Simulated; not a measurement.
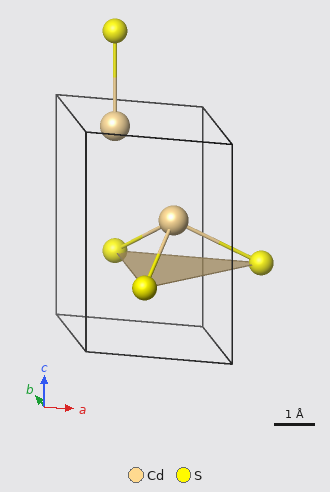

**Figure 1.** The structure as given in the input (polyhedral view of the cell of the calculation, seen slightly off an axis; polyhedra are completed across the faces of the cell).

Single-point calculation of Cd2S

Cd2S (P3m1, 3 atoms in the cell), computed with DFT r2SCAN, scalar-relativistic, plane waves, PAW, no spin polarisation.

The structure derives from a Materials Project entry.

Input:
```yaml
crystal:
  lattice:
    - [3.962670049, 0.0, 0.0]
    - [-1.9813350245, 3.4317729293, 0.0]
    - [0.0, 0.0, 5.809192]
  atoms:
    - { symbol: Cd, position: [0.6666666667, 0.3333333333, 0.578735] }
    - { symbol: Cd, position: [0.3333333333, 0.6666666667, 0.932717] }
    - { symbol: S, position: [0.3333333333, 0.6666666667, 0.365705] }
basis:
  ecutwfc: 500
kpoints:
  mp_grid: { grid: [12, 12, 6] }
hamiltonian:
  xc: r2scan
scf:
  occupations: { method: gaussian, width: 0.03 }
output:
  forces: true
  stress: true
  eigenvalues: true
```

Launched with:
```bash
dft run input.yaml --threads 1 --pin off --max-ram 1228MiB --backend cpu --events-out ev --progress --plain --runs-dir out
```

Output:
```
Engine: dft, x86_64-unknown-linux-gnu
Pseudopotentials: kind: paw
Pseudopotential: Cd, paw, valence charge 20, recommended cutoff 500 eV (meta_gga), Cd.paw
Pseudopotential: S, paw, valence charge 6, recommended cutoff 500 eV (meta_gga), S.paw
Functional definition: r2SCAN
  parameter k0 = 0.174
  parameter k1 = 0.065
  parameter a1 = 4.9479
  exchange = r2scan_x(k0 = k0, k1 = k1, a1 = a1)
  correlation = r2scan_c
Crystal: 3 atoms, lattice volume = 78.999 Å³
Basis set: ecut = 500 eV, 2007 PW (Γ), exchange–correlation on 120×120×180 points (64 copies of the dense FFT grid, shifted against one another)
Bands: 28, of which v1, the nominal top of the filled ones, is band 23 counted from 1 (22 counted from 0)
Symmetry: 6 space group operations
Space group: P3m1 (ITA 156), of the structure as read, at distance tolerance 4.3e-5 Å
k-points: 100 of 864 (time reversal used)
Non-local potential: Cd, projectors of the file, l = 0: 3, l = 1: 2, l = 2: 2, l = 3: 1
Non-local potential: S, projectors of the file, l = 0: 2, l = 1: 2, l = 2: 2
PAW form: soft (Blöchl's): semilocal exchange-correlation on the pseudo side does not see the compensation charge
PAW frozen core: Cd, regenerated for the run's functional (the file was generated under x = pbe(κ = 0.804, μ = 0.2195149727645171), c = pbe(β = 0.06672455060314922))
PAW frozen core: S, regenerated for the run's functional (the file was generated under x = pbe(κ = 0.804, μ = 0.2195149727645171), c = pbe(β = 0.06672455060314922))
PAW one-centre angular grid: Cd, 590 points (default); XC on 160 Gauss nodes
PAW one-centre angular grid: S, 302 points (default); XC on 160 Gauss nodes
Initial density: superposition of atomic densities (neutral atoms: chi_scale 0, normalization atom), corrected by the library's trained network
Initial wavefunctions: pseudopotential atomic-orbital guess
Functional: x = r2scan, c = r2scan; τ floored in thin density (d = 2e-4 eV/Å³)
SCF iter   1: F=—  HF=-17443.034704 eV  |F-HF|=—  |Δ(HF+E_count)|=         —  Δρ=6.46e-3  dr2=3.16e-2  dr2_τ=2.01e-2  ethr=1.77e-3  ⟨swp⟩=6.4  Hψ=11938  notcnv=0
preconditioner: auto → Resta (q_TF=auto, 2.493 Å⁻¹)  ε∞=4.6  [insulator: Δε(μ)=0.080 eV  Ē_g=12.144 eV  σ=0.030 eV  W_gap=0.94  n_scr=22 (ndim 8)  ℏωp=22.9 eV  f_vac=0.097  D(μ)=0.07/eV (n_scr^D=0)  ε∞_Penn≈4.6]
SCF iter   2: F=—  HF=-17443.047996 eV  |F-HF|=—  |Δ(HF+E_count)|=   1.33e-2  Δρ=3.79e-3  dr2=1.03e-2  dr2_τ=7.61e-4  ethr=6.88e-5  ⟨swp⟩=2.3  Hψ=4496  notcnv=0  defer=99
SCF iter   3: F=—  HF=-17443.048414 eV  |F-HF|=—  |Δ(HF+E_count)|=   4.18e-4  Δρ=6.32e-4  dr2=5.92e-4  dr2_τ=2.32e-5  ethr=2.24e-5  ⟨swp⟩=2.0  Hψ=3490  notcnv=0  defer=99
SCF iter   4: F=—  HF=-17443.048524 eV  |F-HF|=—  |Δ(HF+E_count)|=   1.10e-4  Δρ=2.62e-4  dr2=6.95e-5  dr2_τ=1.44e-6  ethr=1.29e-6  ⟨swp⟩=2.5  Hψ=4318  notcnv=0  defer=99
SCF iter   5: F=—  HF=-17443.048552 eV  |F-HF|=—  |Δ(HF+E_count)|=   2.76e-5  Δρ=9.73e-5  dr2=6.35e-6  dr2_τ=4.09e-7  ethr=1.51e-7  ⟨swp⟩=2.0  Hψ=4202  notcnv=0  defer=99
SCF iter   6: F=—  HF=-17443.048552 eV  |F-HF|=—  |Δ(HF+E_count)|=   7.40e-7  Δρ=1.99e-5  dr2=3.33e-7  dr2_τ=1.87e-8  ethr=1.38e-8  ⟨swp⟩=2.0  Hψ=4479  notcnv=0  defer=99
SCF iter   7: F=-17443.048553 eV  HF=-17443.048553 eV  |F-HF|=1.34e-8  |Δ(HF+E_count)|=   3.38e-7  Δρ=4.98e-6  dr2=2.30e-8  dr2_τ=1.11e-9  ethr=2.17e-10  ⟨swp⟩=8.8  Hψ=12307  notcnv=0
SCF 1 converged in 7 iterations: F = -17443.048553 eV  dr2 = 2.30e-8
  greatest PAW one-centre occupation: 1.001 electrons in one spin orbital (limit 2), on the Cd atom at site 0 (counted from 0), in its partial waves of l = 1
SCF converged after 7 iterations
Free energy (F): -17443.048553 eV
Harris-Foulkes:  -17443.048553 eV  (|F-HF|=1.34e-8)
Internal energy: -17443.048424 eV  (E = F + TS)
E sigma→0 (E₀):  -17443.048488 eV
Entropy (-TS):   -0.000129 eV (-0.043 meV/atom)
Fermi energy:    8.287763 eV
--- Per-component energies (eV) ---
  E_band       = -1051.588495
  E_kinetic    = 1115.761611
  E_local      = -7786.363682  (includes V_loc(G=0)·N_el)
  E_nonlocal   = 96.170774
  E_hartree    = 3597.448593
  E_xc         = -427.382287
  E_vxc        = -585.278047  (∫ρ·V_xc dr)
  E_paw        = -8820.706361  (= ΣΔE_a)
  E_vpaw       = -1126.142382  (= ΣTr[D̂ρ^β])
  E_aug_tail   = 0.000012  (compensation charges beyond the density's cutoff)
  E_vtau       = 39.364416  (kinetic-family band-sum trace: ∫τ·v_τ [+ j·A + Jᵃ·Aᵃ] dr)
  E_ewald      = -5216.737776
  E_core_change = -1.239308  (= ΣΔE_core)
  E_smearing   = -0.000129  (= −TS)
  E_closure    = -0.000000  (closes the sum)
  Σ components = -17443.048553   (vs F -17443.048553, Δ=0.00e0)
--- Forces (eV/Å), atoms counted from 1 ---
  atom   1  Cd     0.00000000     0.00000000    -0.03312975
  atom   2  Cd     0.00000000     0.00000000     0.03365422
  atom   3  S      0.00000000    -0.00000000    -0.00043981
  max |Σ_I F_I| component: 8.47e-5 eV/Å
--- Stress (GPa, compression-positive) ---
       -1.646385      -0.000000       0.000000
        0.000000      -1.646385       0.000000
        0.000000       0.000000      -1.849863
  P = ⅓ Tr σ = -1.7142 GPa (-17.142 kbar)
--- Band table (eV; the first three rows and the last of 100) ---
  k-point 0: bands = ["-97.2338", "-96.9378", "-57.3935", "-57.3935", "-57.3501", "-57.0867", "-57.0867", "-57.0841", "-5.2881", "-0.8285", "-0.8285", "-0.7262", "-0.7262", "-0.6491", "-0.4415", "-0.4415", "-0.4387", "-0.0695", "-0.0695", "3.4147", "4.1874", "7.1312", "7.1312", "11.5713", "13.3426", "15.1669", "15.1669", "16.7185"]
  k-point 1: bands = ["-97.2338", "-96.9378", "-57.3935", "-57.3935", "-57.3501", "-57.0867", "-57.0867", "-57.0841", "-5.2605", "-0.8309", "-0.8309", "-0.7861", "-0.7391", "-0.7391", "-0.4244", "-0.4244", "-0.3374", "-0.0718", "-0.0718", "2.7025", "5.2152", "7.1502", "7.1502", "11.2296", "13.3000", "15.0774", "15.0774", "16.5131"]
  k-point 2: bands = ["-97.2338", "-96.9378", "-57.3935", "-57.3935", "-57.3501", "-57.0867", "-57.0867", "-57.0841", "-5.2030", "-0.9767", "-0.8330", "-0.8330", "-0.7650", "-0.7650", "-0.3913", "-0.3913", "-0.2200", "-0.0775", "-0.0775", "2.0859", "6.6978", "7.1891", "7.1891", "10.3107", "13.1784", "14.8629", "14.8629", "16.3296"]
  k-point 99: bands = ["-97.2338", "-96.9378", "-57.3942", "-57.3941", "-57.3500", "-57.0872", "-57.0872", "-57.0841", "-4.7852", "-0.9590", "-0.8334", "-0.7382", "-0.6148", "-0.5908", "-0.4029", "-0.3422", "-0.2228", "-0.1894", "0.2165", "4.0329", "4.5160", "5.2490", "7.6427", "9.2318", "10.1949", "13.5833", "14.0281", "15.1655"]
```

Key numbers:

```csv
quantity,value
outcome,converged
space group (tolerance 0.01 Å),P3m1 (156)
electrons treated,46
free energy,−17443.0486 eV
Fermi energy,8.288 eV
gap on the k-point mesh,0.04 eV
pressure,−1.71 GPa
largest force (length of the vector),0.034 eV/Å
hardware,"1 thread of an x86-64 CPU, shared host"
wall time,16 s
peak memory,0.63 GiB
```
